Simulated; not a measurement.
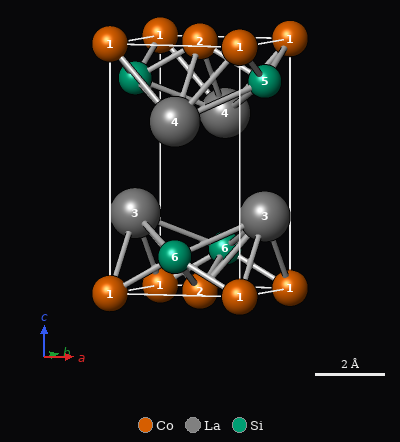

The structure (ball-and-stick view of the cell of the calculation, seen at an oblique angle; atoms are numbered from 1 in the order of the input). An atom can appear more than once, as a periodic image.

## Run report: LaCoSi, single-point calculation

- system: LaCoSi (6 atoms in the cell)
- method: DFT PBE, scalar-relativistic, plane waves, PAW, spin-polarised

The structure derives from a Materials Project entry. Figures and captions count atoms from 1; the log counts them from 0 in places.

## Input file
```yaml
crystal:
  lattice:
    - [4.07462319, 0.0, 0.0]
    - [0.0, 4.07462319, 0.0]
    - [0.0, 0.0, 7.32854582]
  atoms:
    - { symbol: Co, position: [0.0, 0.0, 0.0], spin: 1.5 }
    - { symbol: Co, position: [0.5, 0.5, 0.0], spin: 1.5 }
    - { symbol: La, position: [0.0, 0.5, 0.30481981] }
    - { symbol: La, position: [0.5, 0.0, 0.69518019] }
    - { symbol: Si, position: [0.0, 0.5, 0.84599804] }
    - { symbol: Si, position: [0.5, 0.0, 0.15400196] }
basis:
  ecutwfc: 420
kpoints:
  mp_grid: { grid: [4, 4, 4] }
hamiltonian:
  xc: pbe
scf:
  occupations: { method: gaussian, width: 0.1 }
  lower_state_search: "off"
output:
  forces: true
  stress: true
  eigenvalues: true
  populations: true
magnetization:
  spin_polarized: true
```

Machine: 8 threads of Arm Neoverse V1, 24 GiB of memory available, shared host.

Run as:
```bash
dft run input.yaml --threads 8 --pin off --max-ram 14336MiB --backend cpu --events-out ev --progress --plain --runs-dir out
```

## What the program printed
```
La: projections on atomic orbitals take those of the free atom [Kr 4d10] 4f0 5s2 5p6 5d1 6s2, of charge +0.00 (hamiltonian.pseudopotentials.projection_atoms); the dataset's partial waves leave at most 1.9e-5 of an orbital's norm unspanned inside its sphere
Engine: dft, aarch64-unknown-linux-gnu
Pseudopotentials: kind: paw
Pseudopotential: Co, paw, valence charge 17, recommended cutoff 420 eV (normal), Co.paw
Pseudopotential: La, paw, valence charge 11, recommended cutoff 420 eV (normal), La.paw
Pseudopotential: Si, paw, valence charge 4, recommended cutoff 420 eV (normal), Si.paw
Functional definition: PBE
  parameter kappa = 0.804
  parameter beta = 0.06672455060314922
  exchange = pbe_x(kappa = kappa, mu = beta*pi^2/3)
  correlation = pbe_c(beta = beta)
Crystal: 6 atoms, lattice volume = 121.673 Å³
Basis set: ecut = 420 eV, 2393 PW (Γ), exchange–correlation on 60×60×100 points (8 copies of the dense FFT grid, shifted against one another)
Bands: 41, of which v1, the nominal top of the filled ones, is band 32 counted from 1 (31 counted from 0)
Symmetry: 16 space group operations
Space group: P4/nmm (ITA 129), of the structure as read, at distance tolerance 5.0e-5 Å
Magnetic group: BNS 129.411 (UNI 1071), of the structure as read, at distance tolerance 5.0e-5 Å
k-points: 18 of 64
Non-local potential: Co, projectors of the file, l = 0: 3, l = 1: 2, l = 2: 3, l = 3: 1
Non-local potential: La, projectors of the file, l = 0: 3, l = 1: 2, l = 2: 2, l = 3: 3
Non-local potential: Si, projectors of the file, l = 0: 2, l = 1: 2, l = 2: 2
PAW form: soft (Blöchl's): semilocal exchange-correlation on the pseudo side does not see the compensation charge
PAW one-centre angular grid: Co, 590 points (default); XC on 64 Gauss nodes
PAW one-centre angular grid: La, 590 points (default); XC on 64 Gauss nodes
PAW one-centre angular grid: Si, 110 points (default); XC on 64 Gauss nodes
Initial density: superposition of atomic densities (chi_scale 0.1, normalization cell, long waves kept (reshape's long-wave potential 0.10 eV rms))
Starting moments: Σ|m| = 3 μB on 2 of 6 sites
Initial wavefunctions: pseudopotential atomic-orbital guess
Functional: x = pbe(κ = 0.804, μ = 0.2195149727645171), c = pbe(β = 0.06672455060314922)
SCF iter   1: F=—  HF=-24030.510971 eV  |F-HF|=—  |Δ(HF+E_count)|=         —  Δρ=1.43e-1 (↑1.43e-1 ↓7.49e-2)  dr2=4.66e1  dr2_m=1.52e0  M=0.821 μB ∫|m|=2.206 μB  β_m=0.30  ethr=3.10e-3  ⟨swp⟩=6.1  Hψ=6342  notcnv=0
preconditioner: auto → Kerker (q_TF=auto, 2.451 Å⁻¹)  [metal: Δε(μ)=0.019 eV  Ē_g=8.048 eV  σ=0.100 eV  W_gap=0.10  n_scr=36 (ndim 8)  ℏωp=22.3 eV  f_vac=0.000  D(μ)=7.81/eV (n_scr^D=74)]
spin=Collinear: Kerker preconditioning applied to the charge; magnetization (m = ρ↑ − ρ↓) channel mixes plain (no charge-response kernel on spin).
SCF iter   2: F=—  HF=-24032.049699 eV  |F-HF|=—  |Δ(HF+E_count)|=    1.54e0  Δρ=1.64e-1 (↑6.56e-2 ↓1.64e-1)  dr2=5.88e1  dr2_m=2.85e0  M=0.686 μB ∫|m|=0.773 μB  β_m=0.30  ethr=3.10e-3  ⟨swp⟩=5.0  Hψ=4278  notcnv=0  defer=84
SCF iter   3: F=—  HF=-24028.241967 eV  |F-HF|=—  |Δ(HF+E_count)|=    3.81e0  Δρ=2.91e-2 (↑1.57e-2 ↓2.91e-2)  dr2=1.88e0  dr2_m=4.31e-1  M=0.914 μB ∫|m|=1.453 μB  β_m=0.30  ethr=3.10e-3  ⟨swp⟩=4.1  Hψ=3663  notcnv=0  defer=80
SCF iter   4: F=—  HF=-24028.180653 eV  |F-HF|=—  |Δ(HF+E_count)|=   6.13e-2  Δρ=2.06e-2 (↑1.34e-2 ↓2.06e-2)  dr2=9.04e-1  dr2_m=2.66e-1  M=0.876 μB ∫|m|=1.400 μB  β_m=0.30  ethr=2.94e-3  ⟨swp⟩=3.0  Hψ=2081  notcnv=0  defer=93
SCF iter   5: F=—  HF=-24028.147841 eV  |F-HF|=—  |Δ(HF+E_count)|=   3.28e-2  Δρ=1.98e-2 (↑6.61e-3 ↓1.98e-2)  dr2=4.04e-1  dr2_m=1.61e-1  M=0.899 μB ∫|m|=1.318 μB  β_m=0.30  ethr=1.41e-3  ⟨swp⟩=3.4  Hψ=2363  notcnv=0  defer=93
SCF iter   6: F=—  HF=-24028.129695 eV  |F-HF|=—  |Δ(HF+E_count)|=   1.81e-2  Δρ=1.12e-2 (↑1.12e-2 ↓8.47e-3)  dr2=1.59e-2  dr2_m=1.07e-1  M=0.822 μB ∫|m|=1.314 μB  β_m=0.30  ethr=6.31e-4  ⟨swp⟩=2.5  Hψ=1850  notcnv=0  defer=92
SCF iter   7: F=—  HF=-24028.145725 eV  |F-HF|=—  |Δ(HF+E_count)|=   1.60e-2  Δρ=1.23e-2 (↑1.23e-2 ↓4.58e-3)  dr2=8.18e-2  dr2_m=7.46e-2  M=0.776 μB ∫|m|=1.284 μB  β_m=0.30  ethr=2.48e-5  ⟨swp⟩=2.3  Hψ=2861  notcnv=0  defer=93
Mixer restart at iter 7: flushing history
spin-set hold released at iteration 7 (site moments contracting): the magnetisation degrees of freedom join the quasi-Newton model from the next iteration; the mixer history was flushed
SCF iter   8: F=—  HF=-24028.152124 eV  |F-HF|=—  |Δ(HF+E_count)|=   6.40e-3  Δρ=8.54e-3 (↑4.44e-3 ↓8.54e-3)  dr2=1.73e-2  dr2_m=4.65e-2  M=0.792 μB ∫|m|=1.235 μB  β_m=0.42  ethr=2.48e-5  ⟨swp⟩=2.0  Hψ=2140  notcnv=0  defer=93
SCF iter   9: F=—  HF=-24028.161058 eV  |F-HF|=—  |Δ(HF+E_count)|=   8.93e-3  Δρ=1.08e-2 (↑1.08e-2 ↓1.57e-3)  dr2=1.32e-1  dr2_m=3.17e-2  M=0.730 μB ∫|m|=1.211 μB  β_m=0.25  ethr=2.48e-5  ⟨swp⟩=2.1  Hψ=2734  notcnv=0  defer=91
SCF iter  10: F=—  HF=-24028.158585 eV  |F-HF|=—  |Δ(HF+E_count)|=   2.47e-3  Δρ=4.75e-3 (↑1.76e-3 ↓4.75e-3)  dr2=9.64e-3  dr2_m=1.17e-2  M=0.747 μB ∫|m|=1.151 μB  β_m=0.65  ethr=2.48e-5  ⟨swp⟩=2.3  Hψ=2349  notcnv=0  defer=91
SCF iter  11: F=—  HF=-24028.160614 eV  |F-HF|=—  |Δ(HF+E_count)|=   2.03e-3  Δρ=9.91e-4 (↑4.11e-5 ↓9.91e-4)  dr2=1.18e-3  dr2_m=2.75e-4  M=0.710 μB ∫|m|=1.060 μB  β_m=0.63  ethr=1.51e-5  ⟨swp⟩=2.1  Hψ=2004  notcnv=0  defer=86
SCF iter  12: F=—  HF=-24028.160639 eV  |F-HF|=—  |Δ(HF+E_count)|=   2.47e-5  Δρ=3.40e-4 (↑3.40e-4 ↓1.30e-4)  dr2=1.75e-4  dr2_m=2.28e-5  M=0.701 μB ∫|m|=1.040 μB  β_m=0.81  ethr=1.84e-6  ⟨swp⟩=1.6  Hψ=1727  notcnv=0  defer=86
SCF iter  13: F=—  HF=-24028.160665 eV  |F-HF|=—  |Δ(HF+E_count)|=   2.69e-5  Δρ=1.24e-4 (↑1.24e-4 ↓5.82e-5)  dr2=2.64e-5  dr2_m=3.04e-6  M=0.701 μB ∫|m|=1.030 μB  β_m=0.80  ethr=2.73e-7  ⟨swp⟩=1.9  Hψ=1942  notcnv=0  defer=86
SCF iter  14: F=—  HF=-24028.160675 eV  |F-HF|=—  |Δ(HF+E_count)|=   9.17e-6  Δρ=2.25e-5 (↑9.46e-6 ↓2.25e-5)  dr2=2.51e-7  dr2_m=2.50e-7  M=0.701 μB ∫|m|=1.026 μB  β_m=0.90  ethr=4.13e-8  ⟨swp⟩=2.1  Hψ=2183  notcnv=0  defer=86
SCF iter  15: F=—  HF=-24028.160675 eV  |F-HF|=—  |Δ(HF+E_count)|=   4.35e-7  Δρ=1.35e-5 (↑1.31e-5 ↓1.35e-5)  dr2=8.30e-7  dr2_m=3.26e-9  M=0.701 μB ∫|m|=1.024 μB  β_m=0.90  ethr=1.56e-10  ⟨swp⟩=15.2  Hψ=8679  notcnv=0
SCF iter  16: F=—  HF=-24028.160675 eV  |F-HF|=—  |Δ(HF+E_count)|=   2.73e-8  Δρ=7.83e-6 (↑6.71e-6 ↓7.83e-6)  dr2=2.59e-7  dr2_m=7.29e-10  M=0.701 μB ∫|m|=1.024 μB  β_m=0.77  ethr=3.92e-10  ⟨swp⟩=1.2  Hψ=1399  notcnv=0
SCF iter  17: F=-24028.160675 eV  HF=-24028.160675 eV  |F-HF|=9.92e-9  |Δ(HF+E_count)|=   9.56e-9  Δρ=1.88e-6 (↑1.88e-6 ↓1.14e-6)  dr2=1.22e-8  dr2_m=2.26e-10  M=0.701 μB ∫|m|=1.024 μB  ethr=1.56e-10  ⟨swp⟩=3.9  Hψ=4405  notcnv=0
SCF 1 converged in 17 iterations: F = -24028.160675 eV  dr2 = 1.22e-8
  greatest PAW one-centre occupation: 1.000 electrons in one spin orbital (limit 2), on the Co atom at site 1 (counted from 0), in its partial waves of l = 1
```

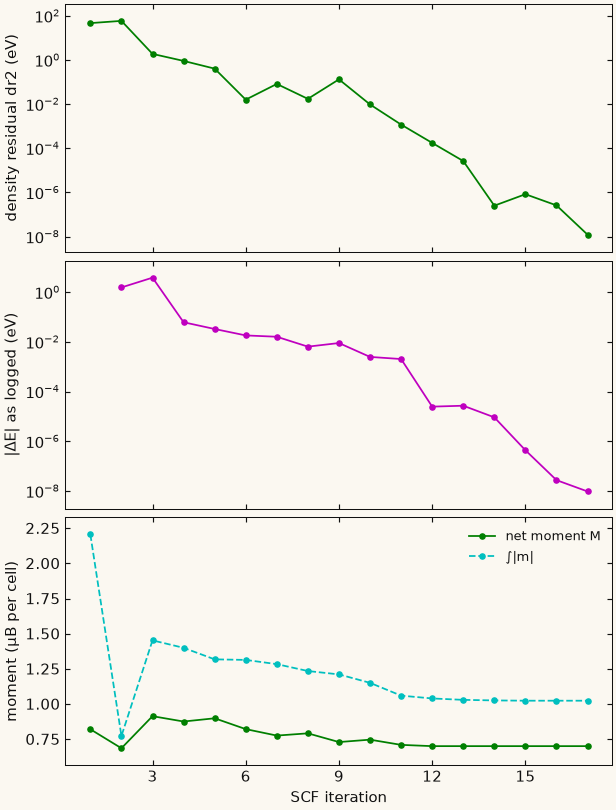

Convergence of the self-consistent field: density residual dr2, size of the energy change and magnetic moment against the SCF iteration. The residual falls unevenly and jumps up by a factor of two or more 3 times on the way down. The net moment goes from 0.8 to 0.7 μB per cell.

```
SCF converged after 17 iterations
Magnetization: 0.7010 μB (32.3505 up, 31.6495 down)
Absolute magnetization: 1.0247 μB (∫|ρ↑−ρ↓|, with the PAW one-centre terms)
Spin contamination: 0.0633 ħ² per cell (⟨S²⟩ above its minimum at these occupations)
Per-site moments (μB) at R_I (Å): [(0.423638106201746, 0.9607265819075849), (0.423638106201746, 0.9607265819075849), (-0.016446913650690974, 1.2471482287224238), (-0.016446913650691026, 1.2471482287224236), (-0.007207477875317225, 0.9607265819075849), (-0.0072074778753171784, 0.9607265819075849)]
Free energy (F): -24028.160675 eV
Harris-Foulkes:  -24028.160675 eV  (|F-HF|=9.92e-9)
Internal energy: -24028.141717 eV  (E = F + TS)
E sigma→0 (E₀):  -24028.151196 eV
Entropy (-TS):   -0.018958 eV (-3.160 meV/atom)
Fermi energy:    12.319458 eV
--- Per-component energies (eV) ---
  E_band       = -700.433058
  E_kinetic    = 1384.048025
  E_local      = -11341.440119  (includes V_loc(G=0)·N_el)
  E_nonlocal   = 1150.236582
  E_hartree    = 5012.199218
  E_xc         = -711.615483
  E_vxc        = -805.115509  (∫ρ·V_xc dr)
  E_paw        = -14889.957262  (= ΣΔE_a)
  E_vpaw       = -1112.575828  (= ΣTr[D̂ρ^β])
  E_aug_tail   = 0.000201  (compensation charges beyond the density's cutoff)
  E_ewald      = -4631.612878
  E_smearing   = -0.018958  (= −TS)
  E_closure    = 0.000000  (closes the sum)
  Σ components = -24028.160675   (vs F -24028.160675, Δ=0.00e0)
--- Forces (eV/Å), atoms counted from 1 ---
  atom   1  Co     0.00000000     0.00000000     0.00000000
  atom   2  Co     0.00000000     0.00000000     0.00000000
  atom   3  La     0.00000000     0.00000000     0.12400651
  atom   4  La     0.00000000     0.00000000    -0.12400651
  atom   5  Si     0.00000000     0.00000000    -0.41705559
  atom   6  Si     0.00000000     0.00000000     0.41705559
  max |Σ_I F_I| component: 5.55e-17 eV/Å
--- Stress (GPa, compression-positive) ---
       -0.538600       0.000000       0.000000
        0.000000      -0.538600       0.000000
        0.000000       0.000000       1.777042
  P = ⅓ Tr σ = 0.2333 GPa (2.333 kbar)
--- Band table (eV; the first three rows and the last of 36) ---
  k-point 0 ↑: bands = ["-82.7256", "-82.7206", "-46.1457", "-46.1457", "-46.1129", "-46.1129", "-45.7957", "-45.7890", "-20.0158", "-19.9588", "-4.1447", "-3.7014", "-3.6871", "-3.6871", "-3.5516", "-3.5516", "2.8600", "4.7272", "8.1701", "9.0497", "9.1996", "9.2861", "9.2861", "9.9467", "10.0536", "10.0536", "11.2171", "11.2964", "11.2964", "11.4998", "11.5507", "12.2562", "12.5385", "12.6957", "13.4909", "14.0087", "14.0087", "14.1751", "14.3519", "14.3519", "14.6559"]
  k-point 1 ↑: bands = ["-82.7256", "-82.7206", "-46.1457", "-46.1457", "-46.1129", "-46.1129", "-45.7957", "-45.7890", "-20.0141", "-19.9606", "-4.0958", "-3.7627", "-3.6861", "-3.6861", "-3.5527", "-3.5527", "2.9634", "4.7014", "8.0952", "8.7467", "9.1999", "9.2804", "9.2804", "10.0157", "10.0480", "10.0480", "11.2136", "11.3395", "11.3395", "11.4999", "11.5218", "11.7827", "12.7801", "12.9578", "14.0504", "14.0504", "14.0768", "14.1943", "14.3464", "14.3464", "14.6001"]
  k-point 2 ↑: bands = ["-82.7257", "-82.7206", "-46.1457", "-46.1457", "-46.1129", "-46.1129", "-45.7957", "-45.7890", "-20.0123", "-19.9624", "-4.0165", "-3.8541", "-3.6850", "-3.6850", "-3.5538", "-3.5538", "3.0773", "4.6628", "8.0835", "8.4198", "9.2003", "9.2748", "9.2748", "10.0424", "10.0424", "10.0988", "11.2040", "11.3845", "11.3845", "11.4705", "11.4999", "11.5108", "12.9339", "13.1635", "14.0606", "14.0606", "14.2179", "14.4548", "14.4548", "14.4598", "14.4598"]
  k-point 17 ↓: bands = ["-82.2130", "-82.2130", "-45.5686", "-45.5686", "-45.5280", "-45.5280", "-45.4623", "-45.4623", "-19.9424", "-19.9424", "-4.0945", "-4.0945", "-3.9166", "-3.9166", "-3.8084", "-3.8084", "4.6491", "4.6491", "7.5176", "7.5176", "9.6416", "9.6416", "10.1291", "10.1291", "10.7945", "10.7945", "11.0010", "11.0010", "11.2702", "11.2702", "11.3319", "11.3319", "12.7262", "12.7262", "13.4285", "13.4285", "14.4916", "14.4916", "14.5150", "14.5150", "14.6240"]
--- Löwdin populations: 6 sites ---
  site symbol       q [e]    m [muB]
     0     Co     16.5033     0.4216
     1     Co     16.5033     0.4216
     2     La     11.0034    -0.0466
     3     La     11.0034    -0.0466
     4     Si      4.2595    -0.0109
     5     Si      4.2595    -0.0109
  spilling = 0.007307 (of n_electrons = 64.000000)
```

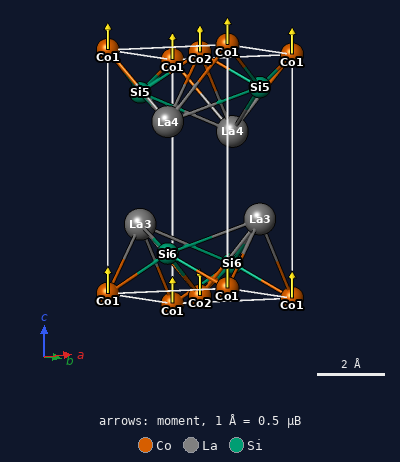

Magnetic moments of the sites as yellow arrows (ball-and-stick view of the cell of the calculation, seen at an oblique angle; atoms are numbered from 1 in the order of the input); small moments hardly show. The run is collinear, so the axis drawn is arbitrary. Site moments: Co1, Co2 (0.42 μB). They are counted near the atoms and needn't add up to the moment of the cell.

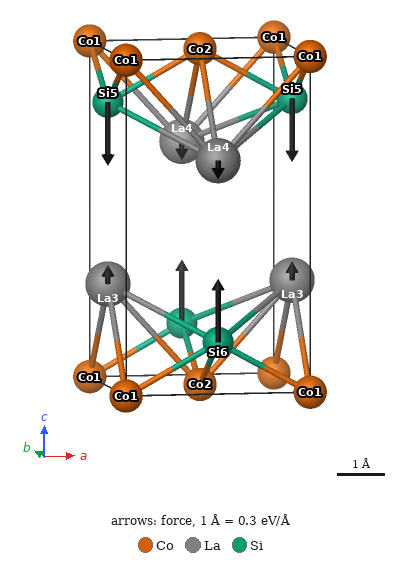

Forces on the atoms as black arrows (ball-and-stick view of the cell of the calculation, seen slightly off an axis; atoms are numbered from 1 in the order of the input). The largest act on Si5, Si6 (0.42 eV/Å). The geometry is not a stationary point of this energy.

## Key numbers

| quantity | value |
| --- | --- |
| outcome | converged |
| space group (tolerance 0.01 Å) | P4/nmm (129) |
| electrons treated | 64 |
| free energy | −24028.1607 eV |
| Fermi energy | 12.319 eV |
| gap on the k-point mesh | none (metallic) |
| net moment of the cell | 0.70 μB |
| integrated absolute moment | 1.02 μB |
| pressure | 0.23 GPa |
| largest force (length of the vector) | 0.417 eV/Å |
| wall time | 4.1 s (CPU time 30 s) |
| peak memory | 0.69 GiB |

The electronic state found may not be the lowest one.
